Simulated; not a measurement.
# CaP2Rh2 (I4/mmm): electron–phonon coupling and resistivity

Wanted: the electron–phonon coupling λ, α²F(ω) and the phonon-limited resistivity of CaP2Rh2 (I4/mmm), on meshes from cheap to dear.

Calculated with an electronic-structure code; DFT PBEsol, scalar-relativistic, plane waves, PAW.

**What experiment says.**

For CaRh2P2 (Pb-flux-grown single crystals), “Superconductivity without Fe or Ni in the phosphides BaIr2P2 and BaRh2P2” (2009, arxiv:0902.4476) gives, by heat capacity: Sommerfeld coefficient γ (electronic specific heat coefficient) 10.7 ± 0.2 mJ/(mol K²).

## Step 1: The structure

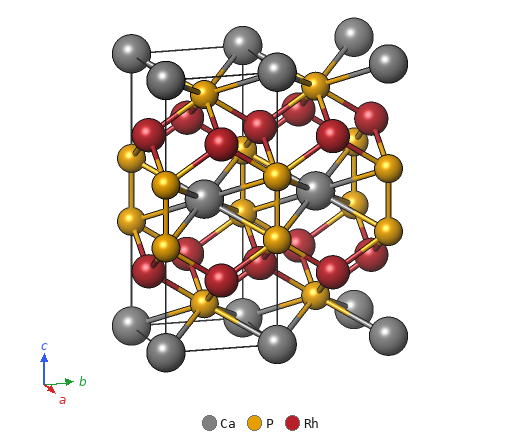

Start, viewed slightly off an axis; calcium grey, phosphorus orange, rhodium red. 1×2×1 cells are drawn. This picture shows the conventional cell, with its axes. Some periodic images of atoms are drawn too.

## Step 2: Relaxing cell and atoms

Lattice constant and positions set the bands and the force constants, so the cell is relaxed first.

The input, input.yaml:

```yaml
crystal:
  lattice:
    - [-2.007776695, 2.007776695, 4.8337190747]
    - [2.007776695, -2.007776695, 4.8337190747]
    - [2.007776695, 2.007776695, -4.8337190747]
  atoms:
    - { symbol: Ca, position: [0.0, 0.0, 0.0] }
    - { symbol: P, position: [0.61553446, 0.61553446, 0.0] }
    - { symbol: P, position: [0.38446554, 0.38446554, 0.0] }
    - { symbol: Rh, position: [0.75, 0.25, 0.5] }
    - { symbol: Rh, position: [0.25, 0.75, 0.5] }
kpoints:
  mp_grid: { grid: [10, 10, 10] }
hamiltonian:
  xc: pbesol
scf:
  occupations: { method: gaussian, width: 0.1 }
output:
  forces: true
  stress: true
  eigenvalues: true
relax:
  adjacent_minimum: "off"
  f_tol: 0.005
  max_steps: 80
  cell: { stress_tol: 0.05 }
```

On the command line:

```bash
$ dft run input.yaml --threads 16 --pin off --max-ram 61440MiB --backend cuda --events-out ev --progress --plain --runs-dir out --max-vram 78GiB
```

Numbers of over 12 decimals in the logs are rounded to 6 here.

Output:

```text
Engine: dft, aarch64-unknown-linux-gnu
Pseudopotentials: kind: paw
Pseudopotential: Ca, paw, valence charge 10, recommended cutoff 420 eV (normal), Ca.paw
Pseudopotential: P, paw, valence charge 5, recommended cutoff 420 eV (normal), P.paw
Pseudopotential: Rh, paw, valence charge 17, recommended cutoff 420 eV (normal), Rh.paw
Functional definition: PBEsol
  exchange = pbesol_x
  correlation = pbesol_c
[...]
Crystal: 5 atoms, lattice volume = 77.942 Å³
Basis set: ecut = 420 eV, 1509 PW (Γ), exchange–correlation on 80×80×80 points (8 copies of the dense FFT grid, shifted against one another)
Bands: 33, of which v1, the nominal top of the filled ones, is band 27 counted from 1 (26 counted from 0)
Symmetry: 16 space group operations
Space group: I4/mmm (ITA 139), of the structure as read, at distance tolerance 4.3e-5 Å
k-points: 102 of 1000
Non-local potential: Ca, projectors of the file, l = 0: 3, l = 1: 2, l = 2: 2
Non-local potential: P, projectors of the file, l = 0: 2, l = 1: 2, l = 2: 2
Non-local potential: Rh, projectors of the file, l = 0: 3, l = 1: 2, l = 2: 2, l = 3: 1
PAW form: soft (Blöchl's): semilocal exchange-correlation on the pseudo side does not see the compensation charge
PAW frozen core: Ca, regenerated for the run's functional, and the local potential with it (the file was generated under x = pbe(κ = 0.804, μ = 0.219515), c = pbe(β = 0.066725))
PAW frozen core: P, regenerated for the run's functional, and the local potential with it (the file was generated under x = pbe(κ = 0.804, μ = 0.219515), c = pbe(β = 0.066725))
PAW frozen core: Rh, regenerated for the run's functional, and the local potential with it (the file was generated under x = pbe(κ = 0.804, μ = 0.219515), c = pbe(β = 0.066725))
PAW one-centre angular grid: Ca, 110 points (default); XC on 64 Gauss nodes
PAW one-centre angular grid: P, 110 points (default); XC on 64 Gauss nodes
PAW one-centre angular grid: Rh, 590 points (default); XC on 64 Gauss nodes
Initial density: superposition of atomic densities (neutral atoms: chi_scale 0, normalization atom), corrected by the library's trained network
Initial wavefunctions: pseudopotential atomic-orbital guess
[...]
Functional: x = pbesol(κ = 0.804, μ = 0.123457), c = pbesol(β = 0.046)
SCF iter   1: F=—  HF=-15956.521795 eV  |F-HF|=—  |Δ(HF+E_count)|=         —  Δρ=6.58e-3  dr2=3.07e-2  ethr=1.77e-3  ⟨swp⟩=7.6  Hψ=15856  notcnv=0
preconditioner: auto → Kerker (q_TF=auto, 2.566 Å⁻¹)  [metal: Δε(μ)=0.004 eV  Ē_g=10.193 eV  σ=0.100 eV  W_gap=0.02  n_scr=30 (ndim 8)  ℏωp=25.2 eV  f_vac=0.000  D(μ)=3.12/eV (n_scr^D=32)]
SCF iter   2: F=—  HF=-15956.516327 eV  |F-HF|=—  |Δ(HF+E_count)|=   5.47e-3  Δρ=3.36e-3  dr2=9.34e-3  ethr=5.68e-5  ⟨swp⟩=2.3  Hψ=5107  notcnv=0
[...]
SCF iter   7: F=-15956.513972 eV  HF=-15956.513972 eV  |F-HF|=7.96e-9  |Δ(HF+E_count)|=   1.49e-7  Δρ=5.11e-6  dr2=2.14e-8  ethr=1.85e-10  ⟨swp⟩=8.4  Hψ=17243  notcnv=0
SCF 1 converged in 7 iterations: F = -15956.513972 eV  dr2 = 2.14e-8
  greatest PAW one-centre occupation: 1.000 electrons in one spin orbital (limit 2), on the Rh atom at site 4 (counted from 0), in its partial waves of l = 0
relax step   1: F+E_penalty+E_count = -15956.51397207 eV  Δ(F+E_penalty+E_count) = +0.000e0 eV  max|allowed force component| = 2.395e-1 eV/Å  Δτ_max = 0.0000 Å  P = -3.196 GPa  Ω = 77.942 Å³  (7 SCF iters, dr2 threshold 1.00e-7 eV, accepted)
[...]
Crystal: 5 atoms, lattice volume = 76.226 Å³
Basis set: ecut = 420 eV, 1493 PW (Γ), exchange–correlation on 80×80×80 points (8 copies of the dense FFT grid, shifted against one another)
[...]
iter 1 solved again at ethr=1.15e-4 eV; its pass at ethr=3.10e-3 eV (dr2=6.22e-2 eV) is discarded
SCF iter   1: F=—  HF=-15956.540573 eV  |F-HF|=—  |Δ(HF+E_count)|=         —  Δρ=6.49e-3  dr2=5.78e-2  ethr=1.15e-4  ⟨swp⟩=1.4  Hψ=17149  notcnv=0
preconditioner: auto → Kerker (q_TF=auto, 2.576 Å⁻¹)  [metal: Δε(μ)=0.004 eV  Ē_g=10.310 eV  σ=0.100 eV  W_gap=0.02  n_scr=22 (ndim 8)  ℏωp=25.5 eV  f_vac=0.000  D(μ)=2.82/eV (n_scr^D=22)]
[...]
SCF 2 converged in 6 iterations: F = -15956.531696 eV  dr2 = 1.35e-7
[...]
relax step   2: F+E_penalty+E_count = -15956.53169635 eV  Δ(F+E_penalty+E_count) = -1.772e-2 eV  max|allowed force component| = 3.306e-2 eV/Å  Δτ_max = 0.0010 Å  P = +0.286 GPa  Ω = 76.226 Å³  energy of the carried Pulay correction = +5.602e-4 eV  (6 SCF iters, dr2 threshold 5.00e-7 eV, accepted)
[...]
SCF 3 converged in 6 iterations: F = -15956.531958 eV  dr2 = 5.25e-9
relax step   3: F+E_penalty+E_count = -15956.53195781 eV  Δ(F+E_penalty+E_count) = -2.615e-4 eV  max|allowed force component| = 2.538e-2 eV/Å  Δτ_max = 0.0019 Å  P = +0.000 GPa  Ω = 76.386 Å³  energy of the carried Pulay correction = +5.076e-4 eV  (6 SCF iters, dr2 threshold 3.34e-7 eV, accepted)
[...]
relax step   4: F+E_penalty+E_count = -15956.53198120 eV  Δ(F+E_penalty+E_count) = -2.339e-5 eV  max|allowed force component| = 1.115e-2 eV/Å  Δτ_max = 0.0008 Å  P = -0.002 GPa  Ω = 76.399 Å³  energy of the carried Pulay correction = +5.033e-4 eV  (6 SCF iters, dr2 threshold 4.03e-8 eV, accepted)
[...]
relax step   5: F+E_penalty+E_count = -15956.53198596 eV  Δ(F+E_penalty+E_count) = -4.761e-6 eV  max|allowed force component| = 1.446e-4 eV/Å  Δτ_max = 0.0005 Å  P = -0.001 GPa  Ω = 76.407 Å³  energy of the carried Pulay correction = +5.006e-4 eV  (6 SCF iters, dr2 threshold 7.77e-9 eV, accepted)
[...]
SCF iter   8: F=-15956.531500 eV  HF=-15956.531500 eV  |F-HF|=0.00e0  |Δ(HF+E_count)|=    0.00e0  Δρ=1.66e-9  dr2=1.60e-15  ethr=1.00e-12  ⟨swp⟩=3.0  Hψ=11191  notcnv=0
SCF 6 converged in 8 iterations: F = -15956.531500 eV  dr2 = 1.60e-15
relax step   6: F+E_penalty+E_count = -15956.53150003 eV  Δ(F+E_penalty+E_count) = +4.859e-4 eV  max|allowed force component| = 2.851e-5 eV/Å  Δτ_max = 0.0000 Å  P = -0.002 GPa  Ω = 76.407 Å³  stress off target by 3.54e-3 GPa  SCF on the basis re-selected at this cell (its energy is not comparable with the rows above)  (8 SCF iters)
basis re-selected at this cell: Δ(F+E_penalty+E_count) = +4.859e-4 eV, ΔP = -0.001 GPa vs the last step (what re-selecting the basis moved, of the pressure what is left beyond the Pulay correction that the steps carried, after the strain that the cell walked since its last selection, with what the two solves' SCF thresholds leave and, on support functions, any second-order correction that the steps lacked; it is no m [...]
SCF converged after 8 iterations
Free energy (F): -15956.531500 eV
Harris-Foulkes:  -15956.531500 eV  (|F-HF|=0.00e0)
Internal energy: -15956.516285 eV  (E = F + TS)
E sigma→0 (E₀):  -15956.523893 eV
Entropy (-TS):   -0.015215 eV (-3.043 meV/atom)
Fermi energy:    15.460852 eV
--- Per-component energies (eV) ---
  E_band       = -396.094150
  E_kinetic    = 1582.265819
  E_local      = -5411.450811  (includes V_loc(G=0)·N_el)
  E_nonlocal   = 844.762162
  E_hartree    = 2035.729369
  E_xc         = -705.776744
  E_vxc        = -856.638237  (∫ρ·V_xc dr)
  E_paw        = -8994.565347  (= ΣΔE_a)
  E_vpaw       = -626.493533  (= ΣTr[D̂ρ^β])
  E_aug_tail   = 0.001710  (compensation charges beyond the density's cutoff)
  E_ewald      = -5308.245828
  E_core_change = 0.763386  (= ΣΔE_core)
  E_smearing   = -0.015215  (= −TS)
  E_closure    = 0.000000  (closes the sum)
  Σ components = -15956.531500   (vs F -15956.531500, Δ=0.00e0)
--- Forces (eV/Å), atoms counted from 1 ---
  atom   1  Ca    -0.00000000     0.00000000    -0.00000000
  atom   2  P     -0.00000000    -0.00000000    -0.00002851
  atom   3  P     -0.00000000    -0.00000000     0.00002851
  atom   4  Rh     0.00000000    -0.00000000     0.00000000
  atom   5  Rh     0.00000000    -0.00000000     0.00000000
  max |Σ_I F_I| component: 8.67e-17 eV/Å
--- Stress (GPa, compression-positive) ---
       -0.001813       0.000000       0.000000
        0.000000      -0.001813       0.000000
        0.000000      -0.000000      -0.003540
  P = ⅓ Tr σ = -0.0024 GPa (-0.024 kbar)
--- Band table (eV; the first three rows and the last of 102) ---
  k-point 0: bands = [... 23 lower, 14.0776, 14.4467, 14.4467, 15.4511, 15.8679, 16.1417, 16.1417, 18.0365, ... 2 higher]
  k-point 1: bands = [... 23 lower, 13.8396, 13.9688, 14.2969, 15.1550, 15.7106, 15.7909, 17.2057, 18.3429, ... 2 higher]
  k-point 2: bands = [... 23 lower, 13.3670, 13.3972, 13.9039, 14.5716, 15.4535, 15.9568, 18.6502, 18.8881, ... 2 higher]
  k-point 101: bands = [... 23 lower, 14.3266, 14.3266, 14.3953, 15.4509, 17.5457, 17.6063, 18.6515, 18.7617, ... 2 higher]
--- Relaxed structure (5 steps of the walk, 5 accepted, 1 SCFs on fresh bases) ---
  F+E_penalty+E_count = -15956.53150003 eV   max|allowed force component| = 2.851e-5 eV/Å   (the final SCF, on the basis selected at the relaxed cell)
  cell:  # Å, volume = 76.4073 Å³
    - [-1.989704, 1.989704, 4.825005]
    - [1.989704, -1.989704, 4.825005]
    - [1.989704, 1.989704, -4.825005]
  atoms:
    - { symbol: Ca, position: [0, 0, 0] }
    - { symbol: P, position: [0.615752, 0.615752, 0] }
    - { symbol: P, position: [0.384248, 0.384248, 0] }
    - { symbol: Rh, position: [0.750000, 0.25, 0.5] }
    - { symbol: Rh, position: [0.25, 0.750000, 0.5] }
```

The job ended after 5.3 s (1 × NVIDIA GB200 with 16 threads of Arm Neoverse V2, shared host; peak memory 1.1 GiB; 18 s of CPU time).

Step by step:

```
step  energy less that of the first step (eV)  largest force component (eV/Å)  pressure (GPa)  volume (Å³)
   1                                   0.0000                          0.2395           -3.20        77.94
   2                                  -0.0177                          0.0331            0.29        76.23
   3                                  -0.0180                          0.0254            0.00        76.39
   4                                  -0.0180                          0.0111            0.00        76.40
   5                                  -0.0180                          0.0001            0.00        76.41
  6*                                  -0.0175                          0.0000            0.00        76.41
```

Relaxation steps marked * repeat the geometry before them on a plane-wave basis chosen anew for their cell, so energy and pressure can jump there.

The run keeps the 16 symmetry operations that it works with, so distortions that break them were not tested.

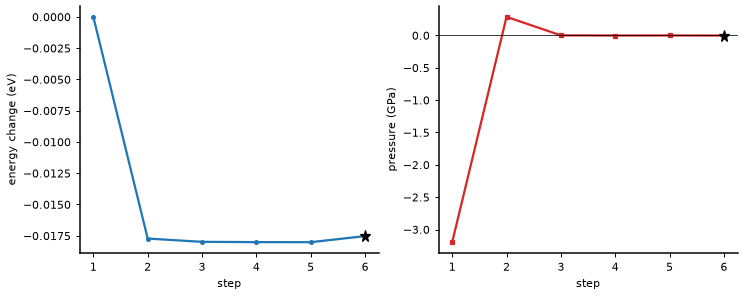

Energy and pressure along the relaxation. Stars mark steps on a basis chosen anew.

```
conventional cell, symmetrised  before  after  change
                         a (Å)   4.016  3.979  -0.9 %
                         b (Å)   4.016  3.979  -0.9 %
                         c (Å)   9.667  9.650  -0.2 %
              volume (Å³/atom)   15.59  15.28  -2.0 %
```

Numbers from this step:

```
pressure          : -0.002389 GPa
volume per atom   : 15.28 Å³/atom
metallic on mesh  : yes
gap on the k-mesh : 0 eV
```

The largest force is now 2.9e-5 eV/Å and the largest stress component 0.0035 GPa.

## Step 3: Relaxing tightly for phonons

No force is left; the cell is relaxed once more with another smearing and tight thresholds.

The input, input.yaml:

```yaml
crystal:
  lattice:
    - [-1.9897041281, 1.9897041281, 4.8250046676]
    - [1.9897041281, -1.9897041281, 4.8250046676]
    - [1.9897041281, 1.9897041281, -4.8250046676]
  atoms:
    - { symbol: Ca, position: [0.0, 0.0, 0.0] }
    - { symbol: P, position: [0.6157520496, 0.6157520496, 0.0] }
    - { symbol: P, position: [0.3842479504, 0.3842479504, 0.0] }
    - { symbol: Rh, position: [0.75, 0.25, 0.5] }
    - { symbol: Rh, position: [0.25, 0.75, 0.5] }
kpoints:
  mp_grid: { grid: [10, 10, 10] }
hamiltonian:
  xc: pbesol
scf:
  occupations: { method: methfessel_paxton, width: 0.2 }
output:
  forces: true
  stress: true
  eigenvalues: true
relax:
  adjacent_minimum: "off"
  f_tol: 0.001
  max_steps: 60
  cell: { stress_tol: 0.01 }
```

Output:

```text
[the first part of the log is left out]
  E_core_change = 0.763386  (= ΣΔE_core)
  E_smearing   = -0.004143  (= −TS)
  E_closure    = 0.000000  (closes the sum)
  Σ components = -15956.525293   (vs F -15956.525293, Δ=0.00e0)
--- Forces (eV/Å), atoms counted from 1 ---
  atom   1  Ca     0.00000000     0.00000000     0.00000000
  atom   2  P      0.00000000    -0.00000000    -0.00069803
  atom   3  P      0.00000000    -0.00000000     0.00069803
  atom   4  Rh     0.00000000     0.00000000     0.00000000
[...]
--- Band table (eV; the first three rows and the last of 102) ---
[...]
--- Relaxed structure (3 steps of the walk, 3 accepted, 1 SCFs on fresh bases) ---
[...]
cell:  # Å, volume = 76.3992 Å³
    - [-1.989523, 1.989523, 4.825375]
    - [1.989523, -1.989523, 4.825375]
    - [1.989523, 1.989523, -4.825375]
  atoms:
    - { symbol: Ca, position: [0, 0, 0] }
    - { symbol: P, position: [0.615731, 0.615731, 0] }
    - { symbol: P, position: [0.384269, 0.384269, 0] }
    - { symbol: Rh, position: [0.75, 0.250000, 0.500000] }
    - { symbol: Rh, position: [0.250000, 0.75, 0.500000] }
[key lines of the parts left out:]
P = ⅓ Tr σ = 0.0008 GPa (0.008 kbar)
```

Elapsed: 3.4 s, on 1 × NVIDIA GB200 with 16 threads; peak memory 1.1 GiB; 12 s of CPU time.

Little changed from the start: no atom moved by 0.005 Å and no cell edge by 0.1 %.

This step gave:

| Item | Value |
| --- | --- |
| pressure | 8.18e-4 GPa |

The largest force is now 7.0e-4 eV/Å and the largest stress component 0.0031 GPa, small enough for phonons.

(Continued in part 2 of 4.)

[Logs are printed without paths, hosts, clocks, repeated set-up lines and the standing remarks that a program may print on its own settings, such as how far it seeks lower states.]

[Hosts, paths, dates, database ids (printed as entryN), source tags and the programs' standing remarks are cut or masked in the printed files.]
